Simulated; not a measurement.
Single-point calculation of YTe

- system: YTe (2 atoms in the cell)
- method: DFT LDA, scalar-relativistic, plane waves, PAW, no spin polarisation

The structure derives from an entry of the Crystallography Open Database. It belongs to a series of runs on one base structure; here: volume × 1.02, shape and atoms relaxed. Figures and captions count atoms from 1; the log counts them from 0 in places.

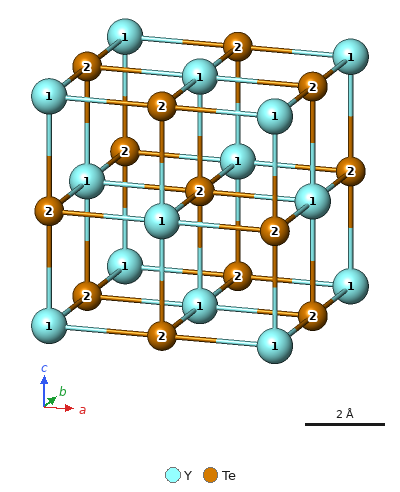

The structure as given in the input (ball-and-stick view of the cell 4 times as large as that of the calculation, set on its symmetry axes, seen slightly off an axis; atoms are numbered from 1 in the order of the input).

**Input**
```yaml
crystal:
  lattice:
    - [0.0, 3.0359804577, 3.0359804577]
    - [3.0359804577, 0.0, 3.0359804577]
    - [3.0359804577, 3.0359804577, 0.0]
  atoms:
    - { symbol: "Y", position: [0.0, 0.0, 0.0] }
    - { symbol: Te, position: [0.5, 0.5, 0.5] }
basis:
  ecutwfc: 420
kpoints:
  mp_grid: { grid: [12, 12, 12] }
hamiltonian:
  xc: lda
scf:
  occupations: { method: fermi_dirac, width: 0.15 }
output:
  forces: true
  stress: true
  eigenvalues: true
```

Launched with:
```bash
dft run input.yaml --threads 1 --pin off --max-ram 3072MiB --backend cpu --events-out ev --progress --plain --runs-dir out
```

**Output**
```
band count auto-derived: 19 (N_el = 27.0; filled up to band 14; 18 by the electrons, moments and atoms)
Engine: dft, aarch64-unknown-linux-gnu
Pseudopotentials: kind: paw
Pseudopotential: Y, paw, valence charge 11, recommended cutoff 420 eV (normal), Y.paw
Pseudopotential: Te, paw, valence charge 16, recommended cutoff 420 eV (normal), Te.paw
Functional definition: SPW92
  exchange = slater_x
  correlation = pw_c
Crystal: 2 atoms, lattice volume = 55.966 Å³
Basis set: ecut = 420 eV, 1067 PW (Γ)
Bands: 19, of which v1, the nominal top of the filled ones, is band 14 counted from 1 (13 counted from 0)
Symmetry: 48 space group operations
Space group: Fm-3m (ITA 225), of the structure as read, at distance tolerance 3.8e-5 Å
k-points: 72 of 1728
Non-local potential: Y, projectors of the file, l = 0: 3, l = 1: 2, l = 2: 2, l = 3: 1
Non-local potential: Te, projectors of the file, l = 0: 2, l = 1: 2, l = 2: 2, l = 3: 2
PAW form: soft (Blöchl's): semilocal exchange-correlation on the pseudo side does not see the compensation charge
PAW frozen core: Y, regenerated for the run's functional, and the local potential with it (the file was generated under x = pbe(κ = 0.804, μ = 0.2195149727645171), c = pbe(β = 0.06672455060314922))
PAW frozen core: Te, regenerated for the run's functional, and the local potential with it (the file was generated under x = pbe(κ = 0.804, μ = 0.2195149727645171), c = pbe(β = 0.06672455060314922))
PAW one-centre angular grid: Y, 590 points (default); XC on 64 Gauss nodes
PAW one-centre angular grid: Te, 590 points (default); XC on 64 Gauss nodes
Initial density: superposition of atomic densities (neutral atoms: chi_scale 0, normalization atom), corrected by the library's trained network
Initial wavefunctions: pseudopotential atomic-orbital guess
Functional: x = slater, c = lda
SCF iter   1: F=—  HF=-10575.634825 eV  |F-HF|=—  |Δ(HF+E_count)|=         —  Δρ=5.01e-3  dr2=4.16e-3  ethr=1.77e-3  ⟨swp⟩=5.6  Hψ=6883  notcnv=0
preconditioner: auto → Kerker (q_TF=auto, 2.416 Å⁻¹)  [metal: Δε(μ)=0.095 eV  Ē_g=8.133 eV  σ=0.150 eV  W_gap=0.16  n_scr=14 (ndim 8)  ℏωp=14.9 eV  f_vac=0.000  D(μ)=1.10/eV (n_scr^D=8)]
SCF iter   2: F=—  HF=-10575.632705 eV  |F-HF|=—  |Δ(HF+E_count)|=   2.12e-3  Δρ=2.82e-3  dr2=1.40e-3  ethr=1.54e-5  ⟨swp⟩=1.8  Hψ=2188  notcnv=0
SCF iter   3: F=—  HF=-10575.632507 eV  |F-HF|=—  |Δ(HF+E_count)|=   1.98e-4  Δρ=3.66e-4  dr2=6.06e-5  ethr=5.20e-6  ⟨swp⟩=2.1  Hψ=1904  notcnv=0
SCF iter   4: F=—  HF=-10575.632476 eV  |F-HF|=—  |Δ(HF+E_count)|=   3.06e-5  Δρ=1.77e-4  dr2=1.52e-5  ethr=2.24e-7  ⟨swp⟩=2.0  Hψ=2265  notcnv=0
SCF iter   5: F=—  HF=-10575.632469 eV  |F-HF|=—  |Δ(HF+E_count)|=   7.16e-6  Δρ=1.07e-4  dr2=4.57e-6  ethr=5.64e-8  ⟨swp⟩=2.4  Hψ=2311  notcnv=0
SCF iter   6: F=—  HF=-10575.632467 eV  |F-HF|=—  |Δ(HF+E_count)|=   2.45e-6  Δρ=4.36e-5  dr2=7.05e-7  ethr=1.69e-8  ⟨swp⟩=2.0  Hψ=2245  notcnv=0
SCF iter   7: F=-10575.632466 eV  HF=-10575.632466 eV  |F-HF|=4.89e-8  |Δ(HF+E_count)|=   5.75e-7  Δρ=9.27e-6  dr2=3.04e-8  ethr=3.70e-10  ⟨swp⟩=3.4  Hψ=5720  notcnv=0
SCF 1 converged in 7 iterations: F = -10575.632466 eV  dr2 = 3.04e-8
  greatest PAW one-centre occupation: 0.999 electrons in one spin orbital (limit 2), on the Te atom at site 1 (counted from 0), in its partial waves of l = 2
```

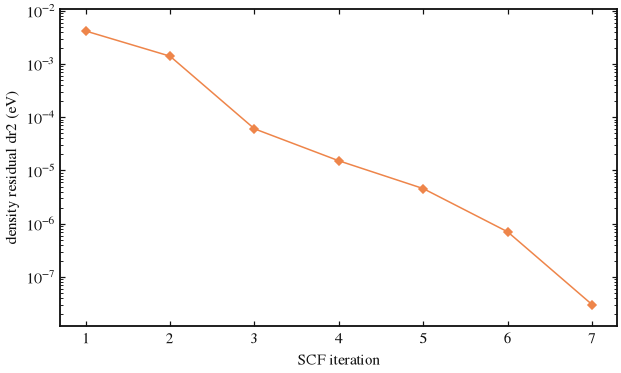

Convergence of the self-consistent field: density residual dr2 against the SCF iteration. The residual falls at every step.

```
SCF converged after 7 iterations
Free energy (F): -10575.632466 eV
Harris-Foulkes:  -10575.632466 eV  (|F-HF|=4.89e-8)
Internal energy: -10575.549629 eV  (E = F + TS)
E sigma→0 (E₀):  -10575.591048 eV
Entropy (-TS):   -0.082837 eV (-41.418 meV/atom)
Fermi energy:    12.188929 eV
--- Per-component energies (eV) ---
  E_band       = -329.115515
  E_kinetic    = 490.680563
  E_local      = -1736.486506  (includes V_loc(G=0)·N_el)
  E_nonlocal   = -250.199714
  E_hartree    = 956.844834
  E_xc         = -297.574690
  E_vxc        = -306.120169  (∫ρ·V_xc dr)
  E_paw        = -7235.426243  (= ΣΔE_a)
  E_vpaw       = -440.686430  (= ΣTr[D̂ρ^β])
  E_aug_tail   = -0.000183  (compensation charges beyond the density's cutoff)
  E_ewald      = -2504.395937
  E_core_change = 1.008247  (= ΣΔE_core)
  E_smearing   = -0.082837  (= −TS)
  E_closure    = 0.000000  (closes the sum)
  Σ components = -10575.632466   (vs F -10575.632466, Δ=0.00e0)
--- Forces (eV/Å), atoms counted from 1 ---
  atom   1  Y     -0.00000000     0.00000000     0.00000000
  atom   2  Te     0.00000000    -0.00000000    -0.00000000
  max |Σ_I F_I| component: 3.77e-29 eV/Å
--- Stress (GPa, compression-positive) ---
       -1.378656       0.000000       0.000000
       -0.000000      -1.378656       0.000000
       -0.000000       0.000000      -1.378656
  P = ⅓ Tr σ = -1.3787 GPa (-13.787 kbar)
--- Band table (eV; the first three rows and the last of 72) ---
  k-point 0: bands = ["-31.3904", "-25.5570", "-25.5570", "-25.5279", "-25.5279", "-25.5279", "-11.4334", "-11.4334", "-11.4334", "-1.1501", "10.0185", "10.0185", "10.0185", "11.9178", "11.9178", "11.9178", "12.5467", "12.5467", "13.6759"]
  k-point 1: bands = ["-31.3899", "-25.5571", "-25.5571", "-25.5279", "-25.5279", "-25.5279", "-11.4440", "-11.4336", "-11.4336", "-1.0860", "9.4755", "9.7469", "9.7469", "12.0412", "12.0412", "12.0670", "12.9023", "12.9023", "14.1296"]
  k-point 2: bands = ["-31.3886", "-25.5573", "-25.5573", "-25.5278", "-25.5276", "-25.5276", "-11.4727", "-11.4340", "-11.4340", "-0.9039", "8.4613", "9.2244", "9.2244", "12.2264", "12.3196", "12.3196", "13.7543", "13.7543", "15.1543"]
  k-point 71: bands = ["-31.3821", "-25.5571", "-25.5544", "-25.5271", "-25.5271", "-25.5256", "-11.5129", "-11.5129", "-11.4818", "-0.1442", "7.5600", "7.5600", "7.5931", "13.0004", "13.0004", "13.6889", "14.7683", "14.8696", "18.3642"]
```

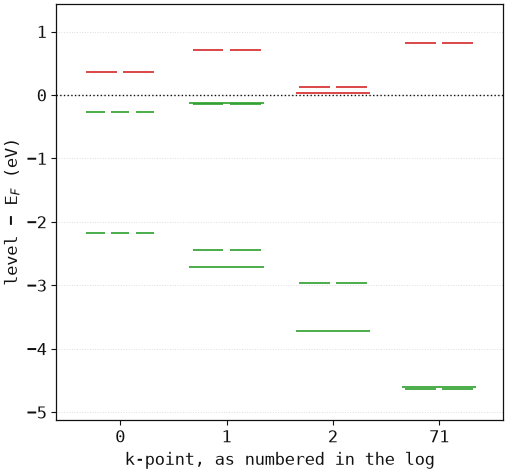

Kohn–Sham levels near the Fermi level (dotted) at the few k-points that the log prints; levels within 0.02 eV of each other stand side by side. The system is metallic on the full mesh.

**Summary**

```json
{"quantity": "outcome", "value": "converged"}
{"quantity": "space group (tolerance 0.01 Å)", "value": "Fm-3m (225)"}
{"quantity": "electrons treated", "value": "27"}
{"quantity": "free energy", "value": "−10575.6325 eV"}
{"quantity": "Fermi energy", "value": "12.189 eV"}
{"quantity": "gap on the k-point mesh", "value": "none (metallic)"}
{"quantity": "pressure", "value": "−1.38 GPa"}
{"quantity": "largest force (length of the vector)", "value": "under 0.001 eV/Å"}
{"quantity": "hardware", "value": "1 thread of Arm Neoverse V2, 24 GiB of memory available, shared host"}
{"quantity": "wall time", "value": "3.2 s"}
{"quantity": "peak memory", "value": "0.35 GiB"}
```

Results for this metal are sensitive to the k-point mesh.
